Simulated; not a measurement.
**Rb2NiO2: a scan of the volume**

The task, for Rb2NiO2: follow the energy without spin against volume.

Computed with an electronic-structure code (DFT PBE+U, scalar-relativistic, plane waves, PAW, unless a step's input says otherwise).

4 further runs of the same task are left out: 4 that didn't finish.

### 1 Starting point

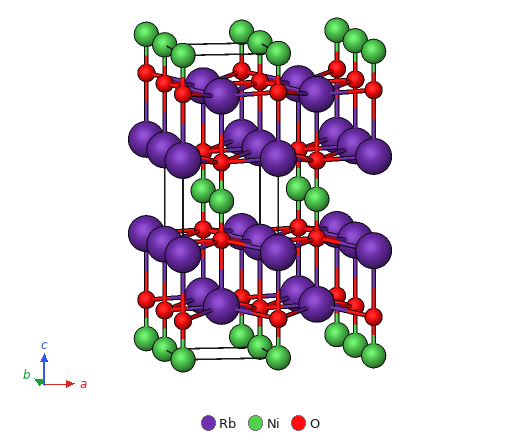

Start, viewed slightly off an axis; rubidium purple, nickel green, oxygen red. 2×2×1 cells are drawn. Atoms on the faces are drawn again on the opposite ones. The cell drawn here is the conventional one.

Coordinates:

```
CELL_PARAMETERS angstrom
-2.08300 2.08300 6.57300
2.08300 -2.08300 6.57300
2.08300 2.08300 -6.57300
ATOMIC_POSITIONS crystal
Rb 0.34510 0.34510 0.00000
Rb 0.65490 0.65490 0.00000
Ni 0.00000 0.00000 0.00000
O 0.12730 0.12730 0.00000
O 0.87270 0.87270 0.00000
```

Source of the structure: the Crystallography Open Database. It is taken as it stands there.

### 2 The base input

File input.yaml:

```yaml
crystal:
  lattice:
    - [-2.083, 2.083, 6.573]
    - [2.083, -2.083, 6.573]
    - [2.083, 2.083, -6.573]
  atoms:
    - { symbol: Rb, position: [0.3451, 0.3451, 0.0] }
    - { symbol: Rb, position: [0.6549, 0.6549, 0.0] }
    - { symbol: Ni, position: [0.0, 0.0, 0.0], spin: 1.48 }
    - { symbol: O, position: [0.1273, 0.1273, 0.0], spin: 0.24 }
    - { symbol: O, position: [0.8727, 0.8727, 0.0], spin: 0.24 }
basis:
  ecutwfc: 420
kpoints:
  mp_grid: { grid: [8, 8, 8] }
hamiltonian:
  xc: pbe
  hubbard: { sites: [{ species: Ni, l: d, u_eff: 6.2 }] }
scf:
  occupations: { method: gaussian, width: 0.02 }
output:
  forces: true
  stress: true
  eigenvalues: true
  populations: true
magnetization:
  spin_polarized: true
```

It was run beforehand and gave: -2701.5239 eV/atom at zero smearing, pressure 3.36 GPa, largest force 1.649 eV/Å, gap on the mesh 2.57 eV, site moments Ni +1.35, O +0.21 (×2) μB, in 23 SCF cycles and 3.1 min.

### 3 V/V0 = 0.8, start: no spin polarisation

File input.yaml:

```yaml
crystal:
  lattice:
    - [-1.9336859081, 1.9336859081, 6.1018326807]
    - [1.9336859081, -1.9336859081, 6.1018326807]
    - [1.9336859081, 1.9336859081, -6.1018326807]
  atoms:
    - { symbol: Rb, position: [0.3451, 0.3451, 0.0] }
    - { symbol: Rb, position: [0.6549, 0.6549, 0.0] }
    - { symbol: Ni, position: [0.0, 0.0, 0.0] }
    - { symbol: O, position: [0.1273, 0.1273, 0.0] }
    - { symbol: O, position: [0.8727, 0.8727, 0.0] }
basis:
  ecutwfc: 420
kpoints:
  mp_grid: { grid: [8, 8, 8] }
hamiltonian:
  xc: pbe
  hubbard: { sites: [{ species: Ni, l: d, u_eff: 6.2 }] }
scf:
  occupations: { method: gaussian, width: 0.02 }
output:
  forces: true
  stress: true
  eigenvalues: true
```

Command:

```
$ dft run input.yaml --threads 1 --pin off --max-ram 2560MiB --backend cpu --events-out ev --progress --plain --runs-dir out
```

Log, cut to the lines that bear on the results:

```text
Warning: RAYON_NUM_THREADS=1 ignored (pool sized by the plan → 1); use --threads N
[...]
Rb: projections on atomic orbitals take those of the free atom [Ar 3d10] 4s2 4p6 5s1, of charge +0.00 (hamiltonian.pseudopotentials.projection_atoms); the dataset's partial waves leave at most 2.5e-6 of an orbital's norm unspanned inside its sphere
Ni: projections on atomic orbitals take those of the free atom [Ne] 3s2 3p6 3d8 4s2, of charge +0.00 (hamiltonian.pseudopotentials.projection_atoms); the dataset's partial waves leave at most 1.6e-6 of an orbital's norm unspanned inside its sphere
O: projections on atomic orbitals take those of the free atom [He] 2s2 2p4, of charge +0.00 (hamiltonian.pseudopotentials.projection_atoms); the dataset's partial waves leave at most 1.9e-8 of an orbital's norm unspanned inside its sphere
[...]
Pseudopotentials: kind: paw
Pseudopotential: Rb, paw, valence charge 9, recommended cutoff 420 eV (normal), Rb.paw
Pseudopotential: Ni, paw, valence charge 18, recommended cutoff 420 eV (normal), Ni.paw
Pseudopotential: O, paw, valence charge 6, recommended cutoff 420 eV (normal), O.paw
Functional definition: PBE
[...]
Crystal: 5 atoms, lattice volume = 91.262 Å³
Basis set: ecut = 420 eV, 1785 PW (Γ), FFT grids on a1+a3, a2+a3, a3, exchange–correlation on 54×54×90 points (8 copies of the dense FFT grid, shifted against one another)
Bands: 29, of which v1, the nominal top of the filled ones, is band 24 counted from 1 (23 counted from 0)
Symmetry: 16 space group operations
Space group: I4/mmm (ITA 139), of the structure as read, at distance tolerance 4.5e-5 Å
k-points: 59 of 512
[...]
SCF iter   1: F=—  HF=-13506.442938 eV  |F-HF|=—  |Δ(HF+E_count)|=         —  Δρ=1.40e-1  dr2=1.45e1  ethr=3.10e-3  ⟨swp⟩=6.8  Hψ=7555  notcnv=0
[...]
SCF iter  12: F=-13504.469320 eV  HF=-13504.469320 eV  |F-HF|=5.55e-8  |Δ(HF+E_count)|=   1.06e-7  Δρ=1.04e-5  dr2=8.97e-8  ethr=2.08e-10  ⟨swp⟩=7.2  Hψ=8543  notcnv=0
[...]
SCF converged after 12 iterations
Free energy (F): -13504.469320 eV
[...]
E sigma→0 (E₀):  -13504.468224 eV
Entropy (-TS):   -0.002191 eV (-0.438 meV/atom)
Fermi energy:    7.855923 eV
[...]
--- Forces (eV/Å), atoms counted from 1 ---
  atom   1  Rb     0.00000000    -0.00000000     0.38373674
  atom   2  Rb     0.00000000    -0.00000000    -0.38373674
  atom   3  Ni    -0.00000000     0.00000000    -0.00000000
  atom   4  O     -0.00000000    -0.00000000     6.05214756
  atom   5  O     -0.00000000    -0.00000000    -6.05214756
[...]
--- Stress (GPa, compression-positive) ---
        8.325298       0.000000       0.000000
        0.000000       8.325298       0.000000
        0.000000       0.000000      44.305787
  P = ⅓ Tr σ = 20.3188 GPa (203.188 kbar)
--- Band table (eV; the first three rows and the last of 59) ---
[...]
Occupation matrices written to <dir>
```

It took 13 s on 1 thread of Arm Neoverse V2, shared host; peak memory 0.5 GiB.

This run gives -2700.8936 eV/atom at zero smearing, pressure 20.32 GPa, largest force 6.052 eV/Å and no gap on the mesh. The log warns that the count of filled bands differs between k-points.

### 4 V/V0 = 0.86, start: no spin polarisation

input.yaml, as its differences from that of step 3:

```diff
@@ -2,5 +2,5 @@
   lattice:
-    - [-1.9336859081, 1.9336859081, 6.1018326807]
-    - [1.9336859081, -1.9336859081, 6.1018326807]
-    - [1.9336859081, 1.9336859081, -6.1018326807]
+    - [-1.9808674715, 1.9808674715, 6.250716222]
+    - [1.9808674715, -1.9808674715, 6.250716222]
+    - [1.9808674715, 1.9808674715, -6.250716222]
   atoms:
```

Command:

```
$ dft run input.yaml --threads 1 --pin off --max-ram 2560MiB --backend cpu --events-out ev --progress --plain --runs-dir out
```

Log, cut to the lines that bear on the results:

```text
Warning: RAYON_NUM_THREADS=1 ignored (pool sized by the plan → 1); use --threads N
[...]
Rb: projections on atomic orbitals take those of the free atom [Ar 3d10] 4s2 4p6 5s1, of charge +0.00 (hamiltonian.pseudopotentials.projection_atoms); the dataset's partial waves leave at most 2.5e-6 of an orbital's norm unspanned inside its sphere
Ni: projections on atomic orbitals take those of the free atom [Ne] 3s2 3p6 3d8 4s2, of charge +0.00 (hamiltonian.pseudopotentials.projection_atoms); the dataset's partial waves leave at most 1.6e-6 of an orbital's norm unspanned inside its sphere
O: projections on atomic orbitals take those of the free atom [He] 2s2 2p4, of charge +0.00 (hamiltonian.pseudopotentials.projection_atoms); the dataset's partial waves leave at most 1.9e-8 of an orbital's norm unspanned inside its sphere
[...]
[... 1 set-up line as earlier in the session ...]
[...]
SCF iter  13: F=-13505.164250 eV  HF=-13505.164250 eV  |F-HF|=1.86e-8  |Δ(HF+E_count)|=  3.49e-10  Δρ=5.80e-6  dr2=3.70e-8  ethr=2.08e-10  ⟨swp⟩=8.5  Hψ=7985  notcnv=0
[...]
SCF converged after 13 iterations
Free energy (F): -13505.164250 eV
[...]
E sigma→0 (E₀):  -13505.162906 eV
Entropy (-TS):   -0.002688 eV (-0.538 meV/atom)
Fermi energy:    6.992464 eV
[...]
--- Forces (eV/Å), atoms counted from 1 ---
  atom   1  Rb    -0.00000000    -0.00000000     0.33491584
  atom   2  Rb     0.00000000     0.00000000    -0.33491584
  atom   3  Ni    -0.00000000     0.00000000     0.00000000
  atom   4  O      0.00000000    -0.00000000     4.16836039
  atom   5  O     -0.00000000    -0.00000000    -4.16836039
[...]
--- Stress (GPa, compression-positive) ---
        4.841944      -0.000000       0.000000
       -0.000000       4.841944       0.000000
       -0.000000      -0.000000      28.257747
  P = ⅓ Tr σ = 12.6472 GPa (126.472 kbar)
--- Band table (eV; the first three rows and the last of 59) ---
[...]
Occupation matrices written to <dir>
```

It took 15 s on 1 thread of Arm Neoverse V2, shared host; peak memory 0.52 GiB.

Read-out: -2701.0326 eV/atom at zero smearing, pressure 12.65 GPa, largest force 4.168 eV/Å and no gap on the mesh. The log warns that the count of filled bands differs between k-points.

### 5 V/V0 = 0.92, start: no spin polarisation

input.yaml, as its differences from that of step 4:

```diff
@@ -2,5 +2,5 @@
   lattice:
-    - [-1.9808674715, 1.9808674715, 6.250716222]
-    - [1.9808674715, -1.9808674715, 6.250716222]
-    - [1.9808674715, 1.9808674715, -6.250716222]
+    - [-2.025902525, 2.025902525, 6.3928263547]
+    - [2.025902525, -2.025902525, 6.3928263547]
+    - [2.025902525, 2.025902525, -6.3928263547]
   atoms:
```

Command:

```
$ dft run input.yaml --threads 1 --pin off --max-ram 2560MiB --backend cpu --events-out ev --progress --plain --runs-dir out
```

Log, cut to the lines that bear on the results:

```text
Warning: RAYON_NUM_THREADS=1 ignored (pool sized by the plan → 1); use --threads N
[...]
Rb: projections on atomic orbitals take those of the free atom [Ar 3d10] 4s2 4p6 5s1, of charge +0.00 (hamiltonian.pseudopotentials.projection_atoms); the dataset's partial waves leave at most 2.5e-6 of an orbital's norm unspanned inside its sphere
Ni: projections on atomic orbitals take those of the free atom [Ne] 3s2 3p6 3d8 4s2, of charge +0.00 (hamiltonian.pseudopotentials.projection_atoms); the dataset's partial waves leave at most 1.6e-6 of an orbital's norm unspanned inside its sphere
O: projections on atomic orbitals take those of the free atom [He] 2s2 2p4, of charge +0.00 (hamiltonian.pseudopotentials.projection_atoms); the dataset's partial waves leave at most 1.9e-8 of an orbital's norm unspanned inside its sphere
[...]
[... 1 set-up line as earlier in the session ...]
[...]
SCF iter  14: F=-13505.580729 eV  HF=-13505.580729 eV  |F-HF|=1.90e-9  |Δ(HF+E_count)|=   2.04e-9  Δρ=1.71e-6  dr2=4.33e-9  ethr=2.08e-10  ⟨swp⟩=4.2  Hψ=5408  notcnv=0
[...]
SCF converged after 14 iterations
Free energy (F): -13505.580729 eV
[...]
E sigma→0 (E₀):  -13505.579299 eV
Entropy (-TS):   -0.002860 eV (-0.572 meV/atom)
Fermi energy:    6.248720 eV
[...]
--- Forces (eV/Å), atoms counted from 1 ---
  atom   1  Rb     0.00000000    -0.00000000     0.29392757
  atom   2  Rb     0.00000000    -0.00000000    -0.29392757
  atom   3  Ni    -0.00000000     0.00000000    -0.00000000
  atom   4  O      0.00000000     0.00000000     2.68610863
  atom   5  O      0.00000000     0.00000000    -2.68610863
[...]
--- Stress (GPa, compression-positive) ---
        2.400194       0.000000      -0.000000
        0.000000       2.400194      -0.000000
       -0.000000      -0.000000      16.650286
  P = ⅓ Tr σ = 7.1502 GPa (71.502 kbar)
--- Band table (eV; the first three rows and the last of 59) ---
[...]
Occupation matrices written to <dir>
```

Run time: 16 s. Hardware: 1 thread of Arm Neoverse V2, shared host; peak memory 0.53 GiB.

Result: -2701.1159 eV/atom at zero smearing, pressure 7.15 GPa, largest force 2.686 eV/Å and no gap on the mesh. The log warns that the count of filled bands differs between k-points.

(Continued in part 2 of 2.)
